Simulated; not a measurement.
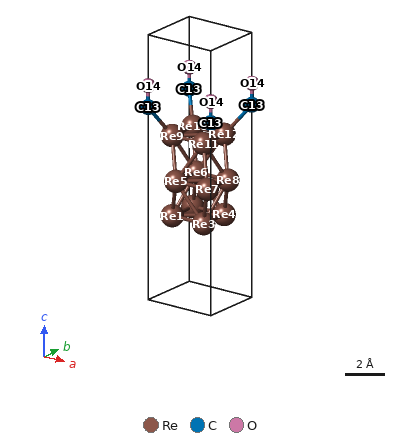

Fig. 1: The starting structure (ball-and-stick view of the cell of the calculation, with the vacuum cut short, seen slightly off an axis; atoms are numbered from 1 in the order of the input). An atom can appear more than once, as a periodic image. Near neighbours in the periodic cell (some may lie outside the picture): Re has 9 Re at 2.66 to 2.74 Å; Re has 12 Re at 2.66 to 2.74 Å; Re has 1 C at 2.32 Å and 9 Re at 2.66 to 2.74 Å; C has 1 O at 1.15 Å and 3 Re at 2.32 Å; O has 1 C at 1.15 Å.

# Geometry relaxation of Re12CO (part 1 of 3)

System: Re12CO (slab, 14 atoms in the cell).
Method: DFT LDA, scalar-relativistic, plane waves, PAW, no spin polarisation.

The structure derives from an entry of the Crystallography Open Database. The input holds or restrains some coordinates. Forces given for the steps count only the free coordinates. Figures and captions count atoms from 1; the log counts them from 0 in places.

Input:
```yaml
crystal:
  lattice:
    - [5.4748442282, 0.0, 0.0]
    - [-2.7374221141, 4.7413541834, 0.0]
    - [0.0, 0.0, 24.5666255717]
  atoms:
    - { symbol: Re, position: [0.1666666667, 0.3333333333, 0.3459978651] }
    - { symbol: Re, position: [0.1666666667, 0.8333333333, 0.3459978651] }
    - { symbol: Re, position: [0.6666666667, 0.3333333333, 0.3459978651] }
    - { symbol: Re, position: [0.6666666667, 0.8333333333, 0.3459978651] }
    - { symbol: Re, position: [0.3333333333, 0.1666666667, 0.4330346262] }
    - { symbol: Re, position: [0.3333333333, 0.6666666667, 0.4330346262] }
    - { symbol: Re, position: [0.8333333333, 0.1666666667, 0.4330346262] }
    - { symbol: Re, position: [0.8333333333, 0.6666666667, 0.4330346262] }
    - { symbol: Re, position: [0.1666666667, 0.3333333333, 0.520075063] }
    - { symbol: Re, position: [0.1666666667, 0.8333333333, 0.520075063] }
    - { symbol: Re, position: [0.6666666667, 0.3333333333, 0.520075063] }
    - { symbol: Re, position: [0.6666666667, 0.8333333333, 0.520075063] }
    - { symbol: C, position: [0.0, 0.0, 0.589274636] }
    - { symbol: O, position: [0.0, 0.0, 0.6360861119] }
basis:
  ecutwfc: 420
kpoints:
  mp_grid: { grid: [6, 6, 1] }
hamiltonian:
  xc: lda
scf:
  occupations: { method: gaussian, width: 0.1 }
output:
  forces: true
  eigenvalues: true
  write_density: true
  write_potential: true
  elf: true
  volumetric_format: npy
relax:
  adjacent_minimum: "off"
  f_tol: 0.03
  max_steps: 70
  constraints: [{ sites: [0, 1, 2, 3] }]
efield:
  axis: 3
  dipole_correction: true
```

Launch command:
```bash
dft run input.yaml --threads 2 --pin off --max-ram 5120MiB --backend cpu --events-out ev --progress --plain --runs-dir out
```

Log:
```
Engine: dft, x86_64-unknown-linux-gnu
Pseudopotentials: kind: paw
Pseudopotential: Re, paw, valence charge 15, recommended cutoff 420 eV (normal), Re.paw
Pseudopotential: C, paw, valence charge 4, recommended cutoff 420 eV (normal), C.paw
Pseudopotential: O, paw, valence charge 6, recommended cutoff 420 eV (normal), O.paw
Functional definition: SPW92
  exchange = slater_x
  correlation = pw_c
Crystal: 14 atoms, lattice volume = 637.705 Å³
Basis set: ecut = 420 eV, 12401 PW (Γ)
Bands: 114, of which v1, the nominal top of the filled ones, is band 95 counted from 1 (94 counted from 0)
Symmetry: 6 space group operations
Space group: P3m1 (ITA 156), of the structure as read, at distance tolerance 8.6e-5 Å
k-points: 7 of 36 (time reversal used)
Non-local potential: Re, projectors of the file, l = 0: 3, l = 1: 2, l = 2: 2, l = 3: 1
Non-local potential: C, projectors of the file, l = 0: 2, l = 1: 2, l = 2: 1
Non-local potential: O, projectors of the file, l = 0: 2, l = 1: 2, l = 2: 1
PAW form: soft (Blöchl's): semilocal exchange-correlation on the pseudo side does not see the compensation charge
PAW frozen core: Re, regenerated for the run's functional, and the local potential with it (the file was generated under x = pbe(κ = 0.804, μ = 0.2195149727645171), c = pbe(β = 0.06672455060314922))
PAW frozen core: C, regenerated for the run's functional, and the local potential with it (the file was generated under x = pbe(κ = 0.804, μ = 0.2195149727645171), c = pbe(β = 0.06672455060314922))
PAW frozen core: O, regenerated for the run's functional, and the local potential with it (the file was generated under x = pbe(κ = 0.804, μ = 0.2195149727645171), c = pbe(β = 0.06672455060314922))
PAW one-centre angular grid: Re, 590 points (default); XC on 64 Gauss nodes
PAW one-centre angular grid: C, 110 points (default); XC on 64 Gauss nodes
PAW one-centre angular grid: O, 110 points (default); XC on 64 Gauss nodes
Initial density: superposition of atomic densities (neutral atoms: chi_scale 0, normalization atom), corrected by the library's trained network
Initial wavefunctions: pseudopotential atomic-orbital guess
Functional: x = slater, c = lda
SCF iter   1: F=—  HF=-128079.132764 eV  |F-HF|=—  |Δ(HF+E_count)|=         —  Δρ=1.32e-2  dr2=6.10e0  ethr=1.77e-3  p=-0.194 e·Å  D=-5.50e-2 V/Å  ΔV_dip=1.35 eV  dr2_dipole=2.34e-1  V_vac-E_F(+/−)=6.84/5.49 eV  ⟨swp⟩=9.9  Hψ=4245  notcnv=0
efield: sawtooth ramp at fractional position 0.9410 (placed from the atoms, in the widest stretch of the axis that holds none; the zero of the levels goes with the place), width 0.1000; the density the first Hamiltonian is built on has a dipole p = -0.194 e·Å; the dipole correction subtracts the counter field D = -5.50e-2 V/Å, which shifts the + side's vacuum level by +1.35 eV against the − side's; the planar-averaged density in the ramp window peaks in size at 2.6e-5 e/Å³
preconditioner: auto → LDOS  [metal: Δε(μ)=0.060 eV  Ē_g=5.650 eV  σ=0.100 eV  W_gap=0.32  n_scr=106 (ndim 8)  ℏωp=14.3 eV  f_vac=0.635  D(μ)=13.98/eV (n_scr^D=80)  β→1.0]
SCF iter   2: F=—  HF=-128078.701190 eV  |F-HF|=—  |Δ(HF+E_count)|=   4.32e-1  Δρ=5.17e-3  dr2=3.60e-1  ethr=1.77e-3  p=-0.102 e·Å  D=-2.91e-2 V/Å  ΔV_dip=0.71 eV  dr2_dipole=7.25e-3  V_vac-E_F(+/−)=5.93/5.22 eV  ⟨swp⟩=2.1  Hψ=1129  notcnv=0  defer=74
SCF iter   3: F=—  HF=-128078.680349 eV  |F-HF|=—  |Δ(HF+E_count)|=   2.08e-2  Δρ=1.82e-3  dr2=1.31e-1  ethr=1.90e-4  p=-0.096 e·Å  D=-2.74e-2 V/Å  ΔV_dip=0.67 eV  dr2_dipole=8.51e-4  V_vac-E_F(+/−)=5.99/5.32 eV  ⟨swp⟩=2.1  Hψ=1276  notcnv=0  defer=75
SCF iter   4: F=—  HF=-128078.670432 eV  |F-HF|=—  |Δ(HF+E_count)|=   9.92e-3  Δρ=5.29e-4  dr2=8.92e-3  ethr=6.92e-5  p=-0.090 e·Å  D=-2.56e-2 V/Å  ΔV_dip=0.63 eV  dr2_dipole=6.82e-7  V_vac-E_F(+/−)=5.93/5.30 eV  ⟨swp⟩=2.0  Hψ=938  notcnv=0  defer=74
SCF iter   5: F=—  HF=-128078.671057 eV  |F-HF|=—  |Δ(HF+E_count)|=   6.25e-4  Δρ=1.23e-4  dr2=2.77e-4  ethr=4.70e-6  p=-0.089 e·Å  D=-2.52e-2 V/Å  ΔV_dip=0.62 eV  dr2_dipole=2.13e-5  V_vac-E_F(+/−)=5.90/5.29 eV  ⟨swp⟩=2.3  Hψ=1070  notcnv=0  defer=74
SCF iter   6: F=—  HF=-128078.671079 eV  |F-HF|=—  |Δ(HF+E_count)|=   2.18e-5  Δρ=5.32e-5  dr2=6.27e-5  ethr=1.46e-7  p=-0.089 e·Å  D=-2.51e-2 V/Å  ΔV_dip=0.62 eV  dr2_dipole=1.32e-5  V_vac-E_F(+/−)=5.90/5.29 eV  ⟨swp⟩=3.0  Hψ=1399  notcnv=0  defer=74
SCF iter   7: F=-128078.671074 eV  HF=-128078.671080 eV  |F-HF|=5.60e-6  |Δ(HF+E_count)|=   9.07e-7  Δρ=1.75e-5  dr2=7.76e-6  ethr=1.18e-8  p=-0.089 e·Å  D=-2.51e-2 V/Å  ΔV_dip=0.62 eV  dr2_dipole=8.27e-7  V_vac-E_F(+/−)=5.90/5.29 eV  ⟨swp⟩=24.7  Hψ=9408  notcnv=0
SCF 1 converged in 7 iterations: F = -128078.671074 eV  dr2 = 7.76e-6
  greatest PAW one-centre occupation: 0.999 electrons in one spin orbital (limit 2), on the Re atom at site 7 (counted from 0), in its partial waves of l = 0
relax step   1: F+E_penalty+E_count = -128078.67107406 eV  Δ(F+E_penalty+E_count) = +0.000e0 eV  max|allowed force component| = 3.696e0 eV/Å  Δτ_max = 0.0000 Å  (7 SCF iters, dr2 threshold 2.25e-5 eV, accepted)
Initial density: handed on by an earlier stage of this run
Initial wavefunctions: those handed on with the density
iter 1 solved again at ethr=8.39e-4 eV; its pass at ethr=3.10e-3 eV (dr2=1.59e0 eV) is discarded
SCF iter   1: F=—  HF=-128079.284491 eV  |F-HF|=—  |Δ(HF+E_count)|=         —  Δρ=1.31e-2  dr2=1.63e0  ethr=8.39e-4  p=-0.089 e·Å  D=-2.51e-2 V/Å  ΔV_dip=0.62 eV  dr2_dipole=2.29e-1  V_vac-E_F(+/−)=5.93/5.32 eV  ⟨swp⟩=1.9  Hψ=3018  notcnv=0  defer=56
efield: sawtooth ramp at fractional position 0.9410 (handed on by an earlier solve), width 0.1000; the density the first Hamiltonian is built on has a dipole p = -0.089 e·Å; the dipole correction subtracts the counter field D = -2.51e-2 V/Å, which shifts the + side's vacuum level by +0.62 eV against the − side's; the planar-averaged density in the ramp window peaks in size at 9.2e-7 e/Å³
preconditioner: auto → LDOS  [metal: Δε(μ)=0.013 eV  Ē_g=5.696 eV  σ=0.100 eV  W_gap=0.07  n_scr=106 (ndim 8)  ℏωp=14.3 eV  f_vac=0.637  D(μ)=16.73/eV (n_scr^D=94)  β→1.0]
SCF iter   2: F=—  HF=-128079.135173 eV  |F-HF|=—  |Δ(HF+E_count)|=   1.49e-1  Δρ=5.21e-3  dr2=2.95e-1  ethr=8.39e-4  p=-0.125 e·Å  D=-3.56e-2 V/Å  ΔV_dip=0.87 eV  dr2_dipole=1.82e-3  V_vac-E_F(+/−)=6.18/5.31 eV  ⟨swp⟩=3.0  Hψ=1157  notcnv=0  defer=56
SCF iter   3: F=—  HF=-128079.099358 eV  |F-HF|=—  |Δ(HF+E_count)|=   3.58e-2  Δρ=2.05e-3  dr2=1.11e-1  ethr=1.55e-4  p=-0.120 e·Å  D=-3.42e-2 V/Å  ΔV_dip=0.84 eV  dr2_dipole=1.29e-2  V_vac-E_F(+/−)=6.16/5.32 eV  ⟨swp⟩=3.0  Hψ=1562  notcnv=0  defer=64
SCF iter   4: F=—  HF=-128079.085195 eV  |F-HF|=—  |Δ(HF+E_count)|=   1.42e-2  Δρ=8.33e-4  dr2=2.07e-2  ethr=5.86e-5  p=-0.127 e·Å  D=-3.61e-2 V/Å  ΔV_dip=0.89 eV  dr2_dipole=3.26e-3  V_vac-E_F(+/−)=6.20/5.31 eV  ⟨swp⟩=2.0  Hψ=1009  notcnv=0  defer=64
SCF iter   5: F=—  HF=-128079.084304 eV  |F-HF|=—  |Δ(HF+E_count)|=   8.91e-4  Δρ=2.28e-4  dr2=1.36e-3  ethr=1.09e-5  p=-0.131 e·Å  D=-3.73e-2 V/Å  ΔV_dip=0.92 eV  dr2_dipole=3.61e-4  V_vac-E_F(+/−)=6.24/5.32 eV  ⟨swp⟩=2.0  Hψ=1048  notcnv=0  defer=64
SCF iter   6: F=—  HF=-128079.084361 eV  |F-HF|=—  |Δ(HF+E_count)|=   5.70e-5  Δρ=9.41e-5  dr2=1.09e-4  ethr=7.15e-7  p=-0.133 e·Å  D=-3.79e-2 V/Å  ΔV_dip=0.93 eV  dr2_dipole=4.35e-6  V_vac-E_F(+/−)=6.25/5.32 eV  ⟨swp⟩=2.0  Hψ=1194  notcnv=0  defer=64
SCF iter   7: F=-128079.084368 eV  HF=-128079.084381 eV  |F-HF|=1.23e-5  |Δ(HF+E_count)|=   1.98e-5  Δρ=3.78e-5  dr2=2.13e-5  ethr=5.26e-8  p=-0.134 e·Å  D=-3.80e-2 V/Å  ΔV_dip=0.93 eV  dr2_dipole=9.28e-7  V_vac-E_F(+/−)=6.25/5.32 eV  ⟨swp⟩=22.0  Hψ=9394  notcnv=0
SCF 2 converged in 7 iterations: F = -128079.084368 eV  dr2 = 2.13e-5
relax step   2: F+E_penalty+E_count = -128079.08436837 eV  Δ(F+E_penalty+E_count) = -4.133e-1 eV  max|allowed force component| = 2.360e0 eV/Å  Δτ_max = 0.1946 Å  (7 SCF iters, dr2 threshold 1.00e-4 eV, accepted)
SCF iter   1: F=—  HF=-128079.175467 eV  |F-HF|=—  |Δ(HF+E_count)|=         —  Δρ=4.13e-3  dr2=1.30e-1  ethr=6.80e-4  p=-0.134 e·Å  D=-3.80e-2 V/Å  ΔV_dip=0.93 eV  dr2_dipole=3.19e-3  V_vac-E_F(+/−)=6.27/5.34 eV  ⟨swp⟩=4.3  Hψ=1749  notcnv=0  defer=76
efield: sawtooth ramp at fractional position 0.9410 (handed on by an earlier solve), width 0.1000; the density the first Hamiltonian is built on has a dipole p = -0.134 e·Å; the dipole correction subtracts the counter field D = -3.80e-2 V/Å, which shifts the + side's vacuum level by +0.93 eV against the − side's; the planar-averaged density in the ramp window peaks in size at 1.4e-6 e/Å³
preconditioner: auto → LDOS  [metal: Δε(μ)=0.013 eV  Ē_g=5.655 eV  σ=0.100 eV  W_gap=0.07  n_scr=106 (ndim 8)  ℏωp=14.3 eV  f_vac=0.638  D(μ)=16.31/eV (n_scr^D=94)  β→1.0]
SCF iter   2: F=—  HF=-128079.154738 eV  |F-HF|=—  |Δ(HF+E_count)|=   2.07e-2  Δρ=1.85e-3  dr2=4.13e-2  ethr=6.82e-5  p=-0.161 e·Å  D=-4.58e-2 V/Å  ΔV_dip=1.12 eV  dr2_dipole=1.91e-3  V_vac-E_F(+/−)=6.43/5.30 eV  ⟨swp⟩=3.0  Hψ=1466  notcnv=0  defer=72
SCF iter   3: F=—  HF=-128079.148151 eV  |F-HF|=—  |Δ(HF+E_count)|=   6.59e-3  Δρ=6.16e-4  dr2=7.69e-3  ethr=2.17e-5  p=-0.157 e·Å  D=-4.47e-2 V/Å  ΔV_dip=1.10 eV  dr2_dipole=1.82e-4  V_vac-E_F(+/−)=6.41/5.31 eV  ⟨swp⟩=2.7  Hψ=1411  notcnv=0  defer=72
SCF iter   4: F=—  HF=-128079.146979 eV  |F-HF|=—  |Δ(HF+E_count)|=   1.17e-3  Δρ=2.01e-4  dr2=7.33e-4  ethr=4.05e-6  p=-0.160 e·Å  D=-4.53e-2 V/Å  ΔV_dip=1.11 eV  dr2_dipole=4.40e-6  V_vac-E_F(+/−)=6.42/5.31 eV  ⟨swp⟩=2.7  Hψ=1247  notcnv=0  defer=72
SCF iter   5: F=—  HF=-128079.147003 eV  |F-HF|=—  |Δ(HF+E_count)|=   2.38e-5  Δρ=8.11e-5  dr2=1.34e-4  ethr=3.86e-7  p=-0.161 e·Å  D=-4.58e-2 V/Å  ΔV_dip=1.12 eV  dr2_dipole=3.86e-7  V_vac-E_F(+/−)=6.43/5.31 eV  ⟨swp⟩=2.1  Hψ=1164  notcnv=0  defer=72
SCF iter   6: F=-128079.147011 eV  HF=-128079.147010 eV  |F-HF|=1.14e-6  |Δ(HF+E_count)|=   6.97e-6  Δρ=3.28e-5  dr2=1.28e-5  ethr=5.26e-8  p=-0.162 e·Å  D=-4.60e-2 V/Å  ΔV_dip=1.13 eV  dr2_dipole=1.40e-7  V_vac-E_F(+/−)=6.44/5.31 eV  ⟨swp⟩=21.1  Hψ=8994  notcnv=0
SCF 3 converged in 6 iterations: F = -128079.147011 eV  dr2 = 1.28e-5
relax step   3: F+E_penalty+E_count = -128079.14701105 eV  Δ(F+E_penalty+E_count) = -6.264e-2 eV  max|allowed force component| = 1.850e-1 eV/Å  Δτ_max = 0.0580 Å  (6 SCF iters, dr2 threshold 1.00e-4 eV, accepted)
SCF iter   1: F=—  HF=-128079.147469 eV  |F-HF|=—  |Δ(HF+E_count)|=         —  Δρ=5.80e-4  dr2=1.76e-3  ethr=2.33e-5  p=-0.162 e·Å  D=-4.60e-2 V/Å  ΔV_dip=1.13 eV  dr2_dipole=1.22e-5  V_vac-E_F(+/−)=6.43/5.30 eV  ⟨swp⟩=2.3  Hψ=1369  notcnv=0  defer=20
efield: sawtooth ramp at fractional position 0.9410 (handed on by an earlier solve), width 0.1000; the density the first Hamiltonian is built on has a dipole p = -0.162 e·Å; the dipole correction subtracts the counter field D = -4.60e-2 V/Å, which shifts the + side's vacuum level by +1.13 eV against the − side's; the planar-averaged density in the ramp window peaks in size at 1.3e-6 e/Å³
preconditioner: auto → LDOS  [metal: Δε(μ)=0.012 eV  Ē_g=5.645 eV  σ=0.100 eV  W_gap=0.07  n_scr=106 (ndim 8)  ℏωp=14.3 eV  f_vac=0.637  D(μ)=15.71/eV (n_scr^D=94)  β→1.0]
SCF iter   2: F=—  HF=-128079.147674 eV  |F-HF|=—  |Δ(HF+E_count)|=   2.04e-4  Δρ=1.96e-4  dr2=5.80e-4  ethr=9.29e-7  p=-0.161 e·Å  D=-4.56e-2 V/Å  ΔV_dip=1.12 eV  dr2_dipole=2.84e-5  V_vac-E_F(+/−)=6.43/5.31 eV  ⟨swp⟩=3.1  Hψ=1548  notcnv=0  defer=20
SCF iter   3: F=—  HF=-128079.147626 eV  |F-HF|=—  |Δ(HF+E_count)|=   4.83e-5  Δρ=5.46e-5  dr2=6.68e-5  ethr=3.05e-7  p=-0.160 e·Å  D=-4.55e-2 V/Å  ΔV_dip=1.12 eV  dr2_dipole=3.45e-6  V_vac-E_F(+/−)=6.43/5.31 eV  ⟨swp⟩=2.6  Hψ=1266  notcnv=0  defer=20
SCF iter   4: F=—  HF=-128079.147619 eV  |F-HF|=—  |Δ(HF+E_count)|=   6.52e-6  Δρ=1.52e-5  dr2=6.04e-6  ethr=3.52e-8  p=-0.160 e·Å  D=-4.55e-2 V/Å  ΔV_dip=1.12 eV  dr2_dipole=1.32e-7  V_vac-E_F(+/−)=6.43/5.31 eV  ⟨swp⟩=2.7  Hψ=1196  notcnv=0  defer=20
SCF iter   5: F=-128079.147619 eV  HF=-128079.147620 eV  |F-HF|=1.18e-6  |Δ(HF+E_count)|=   1.03e-6  Δρ=6.36e-6  dr2=1.35e-6  ethr=1.13e-9  p=-0.160 e·Å  D=-4.54e-2 V/Å  ΔV_dip=1.12 eV  dr2_dipole=2.76e-7  V_vac-E_F(+/−)=6.43/5.31 eV  ⟨swp⟩=19.7  Hψ=7812  notcnv=0
SCF 4 converged in 5 iterations: F = -128079.147619 eV  dr2 = 1.35e-6
  greatest PAW one-centre occupation: 0.999 electrons in one spin orbital (limit 2), on the Re atom at site 6 (counted from 0), in its partial waves of l = 0
```

A run of the LDA relaxation behind this (14 atoms in its input) took 1.9 min (wall time) on 2 threads of Intel Xeon Platinum 8259CL (Skylake/Cascade Lake), with a peak memory of 1.3 GiB. The host was shared with other jobs. The program was a development build.
